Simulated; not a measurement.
**Al2O3 (R-3c): the host for defect calculations**

Aim: the runs on the perfect crystal Al2O3 (R-3c) that a defect calculation needs first.

Program: an electronic-structure code. Level of theory: plane-wave PAW DFT, PBE; single point of the host's primitive cell on a dense mesh, in the first sound run; inputs show where later runs differ. Results are calculated unless marked as measured.

## Step 1: The structure

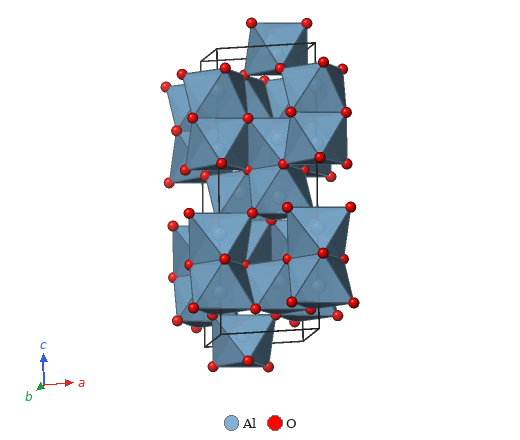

Start, viewed slightly off an axis; aluminium light blue, oxygen red. This picture shows the conventional cell, with its axes. Some periodic images of atoms are drawn too.

## Step 2: Primitive cell on a dense mesh

A dense mesh gives the host's converged energy, against which the supercell's sampling is tested.

dense/input.yaml

```yaml
crystal:
  lattice:
    - [2.4042800346, 1.3881117252, 4.3749572573]
    - [-2.4042800346, 1.3881117252, 4.3749572573]
    - [0.0, -2.7762234504, 4.3749572573]
  atoms:
    - { symbol: Al, position: [0.6478754361, 0.6478754361, 0.6478754361] }
    - { symbol: Al, position: [0.8521245639, 0.8521245639, 0.8521245639] }
    - { symbol: Al, position: [0.1478754361, 0.1478754361, 0.1478754361] }
    - { symbol: Al, position: [0.3521245639, 0.3521245639, 0.3521245639] }
    - { symbol: O, position: [0.4438356029, 0.0561643971, 0.75] }
    - { symbol: O, position: [0.9438356029, 0.25, 0.5561643971] }
    - { symbol: O, position: [0.0561643971, 0.75, 0.4438356029] }
    - { symbol: O, position: [0.75, 0.4438356029, 0.0561643971] }
    - { symbol: O, position: [0.25, 0.5561643971, 0.9438356029] }
    - { symbol: O, position: [0.5561643971, 0.9438356029, 0.25] }
basis:
  ecutwfc: 420
  xc_grid: 2
hamiltonian:
  xc: pbe
kpoints:
  mp_grid: { grid: [7, 7, 7] }
scf:
  occupations: { method: fermi_dirac, width: 0.01 }
  max_iter: 80
```

The run is started by

```bash
> dft run input.yaml --threads 4 --pin off --max-ram 7536MiB --backend cpu --events-out ev --progress --plain --runs-dir out
```

Numbers of over 12 decimals in the logs are rounded to 6 here.

The log of the run:

```text
Engine: dft, x86_64-unknown-linux-gnu
Pseudopotentials: kind: paw
Pseudopotential: Al, paw, valence charge 3, recommended cutoff 420 eV (normal), Al.paw
Pseudopotential: O, paw, valence charge 6, recommended cutoff 420 eV (normal), O.paw
Functional definition: PBE
  parameter kappa = 0.804
  parameter beta = 0.066725
  exchange = pbe_x(kappa = kappa, mu = beta*pi^2/3)
  correlation = pbe_c(beta = beta)
Crystal: 10 atoms, lattice volume = 87.606 Å³
Basis set: ecut = 420 eV, 1707 PW (Γ), exchange–correlation on 72×72×72 points (8 copies of the dense FFT grid, shifted against one another)
Bands: 34, of which v1, the nominal top of the filled ones, is band 24 counted from 1 (23 counted from 0)
Symmetry: 12 space group operations
Space group: R-3c (ITA 167), of the structure as read, at distance tolerance 4.4e-5 Å
k-points: 44 of 343
Non-local potential: Al, projectors of the file, l = 0: 2, l = 1: 2, l = 2: 1
Non-local potential: O, projectors of the file, l = 0: 2, l = 1: 2, l = 2: 1
PAW form: soft (Blöchl's): semilocal exchange-correlation on the pseudo side does not see the compensation charge
PAW one-centre angular grid: Al, 110 points (default); XC on 64 Gauss nodes
PAW one-centre angular grid: O, 110 points (default); XC on 64 Gauss nodes
Initial density: superposition of atomic densities (neutral atoms: chi_scale 0, normalization atom), corrected by the library's trained network
Initial wavefunctions: pseudopotential atomic-orbital guess
Functional: x = pbe(κ = 0.804, μ = 0.219515), c = pbe(β = 0.066725)
SCF iter   1: F=—  HF=-5569.606672 eV  |F-HF|=—  |Δ(HF+E_count)|=         —  Δρ=1.67e-3  dr2=1.27e-3  ethr=1.77e-3  ⟨swp⟩=7.6  Hψ=7930  notcnv=0  defer=2
preconditioner: auto → Resta (q_TF=auto, 2.468 Å⁻¹)  ε∞=3.5  [insulator: Δε(μ)=5.843 eV  Ē_g=17.227 eV  σ=0.010 eV  W_gap=1.00  n_scr=20 (ndim 8)  ℏωp=27.5 eV  f_vac=0.000  D(μ)=0.00/eV (n_scr^D=0)  ε∞_Penn≈3.5]
SCF iter   2: F=—  HF=-5569.608300 eV  |F-HF|=—  |Δ(HF+E_count)|=   1.63e-3  Δρ=8.68e-4  dr2=2.96e-4  ethr=2.65e-6  ⟨swp⟩=2.6  Hψ=3251  notcnv=0  defer=172
SCF iter   3: F=—  HF=-5569.608902 eV  |F-HF|=—  |Δ(HF+E_count)|=   6.02e-4  Δρ=2.23e-4  dr2=2.66e-5  ethr=6.16e-7  ⟨swp⟩=2.0  Hψ=2384  notcnv=0  defer=128
automatic band count: iteration 3 solves 33 bands in place of 34: the levels show a gap, and the empty bands left out lie too high to hold charge; the band table lists the bands solved (type scf.n_extra_bands for more)
SCF iter   4: F=—  HF=-5569.608966 eV  |F-HF|=—  |Δ(HF+E_count)|=   6.45e-5  Δρ=5.14e-5  dr2=1.24e-6  ethr=5.54e-8  ⟨swp⟩=2.0  Hψ=2138  notcnv=0  defer=128
iter 5 did not close the SCF: its close was put off for the readings that it lacked (scf_convergence_deferred on its scf_iter line)
SCF iter   5: F=-5569.608967 eV  HF=-5569.608967 eV  |F-HF|=4.46e-8  |Δ(HF+E_count)|=   1.12e-6  Δρ=1.34e-5  dr2=7.80e-8  ethr=2.59e-9  ⟨swp⟩=2.0  Hψ=2367  notcnv=0  defer=128
SCF iter   6: F=-5569.608967 eV  HF=-5569.608967 eV  |F-HF|=1.72e-9  |Δ(HF+E_count)|=   1.47e-8  Δρ=2.60e-6  dr2=3.20e-9  ethr=1.63e-10  ⟨swp⟩=1.0  Hψ=3743  notcnv=0
SCF 1 converged in 6 iterations: F = -5569.608967 eV  dr2 = 3.20e-9
  greatest PAW one-centre occupation: 0.858 electrons in one spin orbital (limit 2), on the O atom at site 9 (counted from 0), in its partial waves of l = 0
SCF converged after 6 iterations
Free energy (F): -5569.608967 eV
Harris-Foulkes:  -5569.608967 eV  (|F-HF|=1.72e-9)
Internal energy: -5569.608967 eV  (E = F + TS)
E sigma→0 (E₀):  -5569.608967 eV
Fermi energy:    10.288546 eV
--- Per-component energies (eV) ---
  E_band       = 52.927039
  E_kinetic    = 1178.336816
  E_local      = -2008.521020  (includes V_loc(G=0)·N_el)
  E_nonlocal   = 323.391855
  E_hartree    = 743.833728
  E_xc         = -612.292311
  E_vxc        = -695.390115  (∫ρ·V_xc dr)
  E_paw        = -2820.980541  (= ΣΔE_a)
  E_vpaw       = -232.572544  (= ΣTr[D̂ρ^β])
  E_aug_tail   = 0.015143  (compensation charges beyond the density's cutoff)
  E_ewald      = -2373.392637
  E_smearing   = -0.000000  (= −TS)
  E_closure    = -0.000000  (closes the sum)
  Σ components = -5569.608967   (vs F -5569.608967, Δ=0.00e0)
```

The job ended after 1.6 s (4 threads of Intel Xeon Platinum 8259CL at 2.50GHz (Skylake/Cascade Lake), shared host; peak memory 0.56 GiB).

Reading the cycles: dr2 is the Hartree energy of the density residual (eV), the measure of convergence; HF is the Harris–Foulkes estimate of the energy, which meets the free energy F at convergence.

## Step 3: Self-consistent run

This step: plane-wave PAW DFT, PBE; single point of the defect-free supercell, a test of its k-points.

System of this step: Al2O3 (R-3c). The cell holds 120 atoms: 48 Al and 72 O. Cell: a = 9.617 Å, b = 9.617 Å, c = 13.125 Å, α = 90.0°, β = 90.0°, γ = 120.0°.

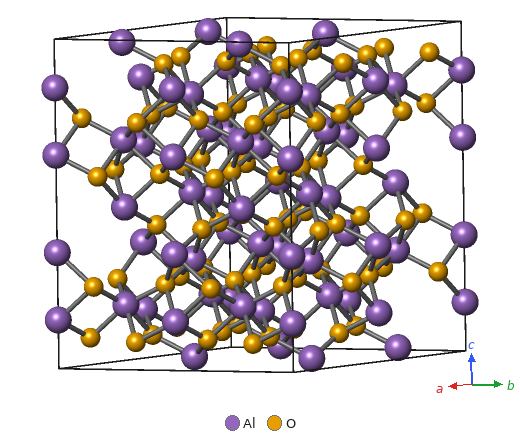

The cell of this step (aluminium purple, oxygen orange). Some periodic images of atoms are drawn too.

pristine.sampling/input.yaml

```yaml
crystal:
  lattice:
    - [9.6171201385, 0.0, 0.0]
    - [-4.8085600693, 8.3286703512, 0.0]
    - [0.0, 0.0, 13.1248717718]
  atoms:
    - { symbol: Al, position: [0.0, 0.0, 0.6478754361] }
    - { symbol: Al, position: [0.1666666666, 0.3333333334, 0.3145421028] }
    - { symbol: Al, position: [0.3333333334, 0.1666666666, 0.9812087694] }
    - { symbol: Al, position: [0.0, 0.0, 0.8521245639] }
    - { symbol: Al, position: [0.1666666666, 0.3333333334, 0.5187912306] }
    - { symbol: Al, position: [0.3333333334, 0.1666666666, 0.1854578972] }
    - { symbol: Al, position: [0.0, 0.0, 0.1478754361] }
    - { symbol: Al, position: [0.1666666666, 0.3333333334, 0.8145421028] }
    - { symbol: Al, position: [0.3333333334, 0.1666666666, 0.4812087694] }
    - { symbol: Al, position: [0.0, 0.0, 0.3521245639] }
    - { symbol: Al, position: [0.1666666666, 0.3333333334, 0.0187912306] }
    - { symbol: Al, position: [0.3333333334, 0.1666666666, 0.6854578972] }
    - { symbol: O, position: [0.0135844681, 0.3333333334, 0.4166666667] }
    - { symbol: O, position: [0.1802511348, 0.1666666666, 0.0833333333] }
    - { symbol: O, position: [0.3469178014, 0.0, 0.75] }
    - { symbol: O, position: [0.0135844681, 0.1802511348, 0.9166666667] }
    - { symbol: O, position: [0.1802511348, 0.0135844681, 0.5833333333] }
    - { symbol: O, position: [0.3469178014, 0.3469178014, 0.25] }
    - { symbol: O, position: [0.1530821986, 0.1530821986, 0.75] }
    - { symbol: O, position: [0.3197488652, 0.4864155319, 0.4166666667] }
    - { symbol: O, position: [0.4864155319, 0.3197488652, 0.0833333333] }
    - { symbol: O, position: [0.0, 0.3469178014, 0.75] }
    - { symbol: O, position: [0.1666666666, 0.1802511348, 0.4166666667] }
    - { symbol: O, position: [0.3333333334, 0.0135844681, 0.0833333333] }
    - { symbol: O, position: [0.0, 0.1530821986, 0.25] }
    - { symbol: O, position: [0.1666666666, 0.4864155319, 0.9166666667] }
    - { symbol: O, position: [0.3333333334, 0.3197488652, 0.5833333333] }
    - { symbol: O, position: [0.1530821986, 0.0, 0.25] }
    - { symbol: O, position: [0.3197488652, 0.3333333334, 0.9166666667] }
    - { symbol: O, position: [0.4864155319, 0.1666666666, 0.5833333333] }
[... 84 atom lines left out ...]
    - { symbol: O, position: [0.5, 0.6530821985, 0.25] }
    - { symbol: O, position: [0.6666666666, 0.9864155319, 0.9166666667] }
    - { symbol: O, position: [0.8333333333, 0.8197488652, 0.5833333333] }
    - { symbol: O, position: [0.6530821985, 0.5, 0.25] }
    - { symbol: O, position: [0.8197488652, 0.8333333333, 0.9166666667] }
    - { symbol: O, position: [0.9864155319, 0.6666666666, 0.5833333333] }
basis:
  ecutwfc: 420
  xc_grid: 2
hamiltonian:
  xc: pbe
kpoints:
  mp_grid: { grid: [1, 1, 1] }
scf:
  occupations: { method: fermi_dirac, width: 0.01 }
  max_iter: 80
```

The log of the run:

```text
[...]
Crystal: 120 atoms, lattice volume = 1051.274 Å³
Basis set: ecut = 420 eV, 20497 PW (Γ), exchange–correlation on 144×144×180 points (8 copies of the dense FFT grid, shifted against one another)
Bands: 408, of which v1, the nominal top of the filled ones, is band 288 counted from 1 (287 counted from 0)
Symmetry: 144 space group operations
[...]
k-points: 1
[...]
SCF iter   1: F=—  HF=-66834.786332 eV  |F-HF|=—  |Δ(HF+E_count)|=         —  Δρ=1.57e-3  dr2=1.07e-2  ethr=1.77e-3  ⟨swp⟩=6.0  Hψ=1787  notcnv=0  defer=63
[...]
SCF iter   6: F=-66834.812075 eV  HF=-66834.812075 eV  |F-HF|=6.86e-8  |Δ(HF+E_count)|=   1.86e-8  Δρ=3.80e-6  dr2=9.57e-8  ethr=1.06e-10  ⟨swp⟩=1.0  Hψ=916  notcnv=0
SCF 1 converged in 6 iterations: F = -66834.812075 eV  dr2 = 9.57e-8
[...]
SCF converged after 6 iterations
Free energy (F): -66834.812075 eV
[...]
Internal energy: -66834.812075 eV  (E = F + TS)
E sigma→0 (E₀):  -66834.812075 eV
Fermi energy:    10.289504 eV
[...]
```

It took 6.5 s on 4 threads; peak memory 1.6 GiB; 23 s of CPU time.

Numbers from this step:

```
energy over dense mesh : 0.004129 eV/atom
```

(Part 1 of 3 ends here.)

[Logs are printed without paths, hosts, clocks, repeated set-up lines and the standing remarks that a program may print on its own settings, such as how far it seeks lower states.]

[Hosts, paths, dates, database ids (printed as entryN), source tags and the programs' standing remarks are cut or masked in the printed files.]

[Runs of the host that timed out are not shown.]

[For some hosts the program warned that the k-mesh of the response run may be too coarse for force constants and the static dielectric constant; such warnings are not always shown.]
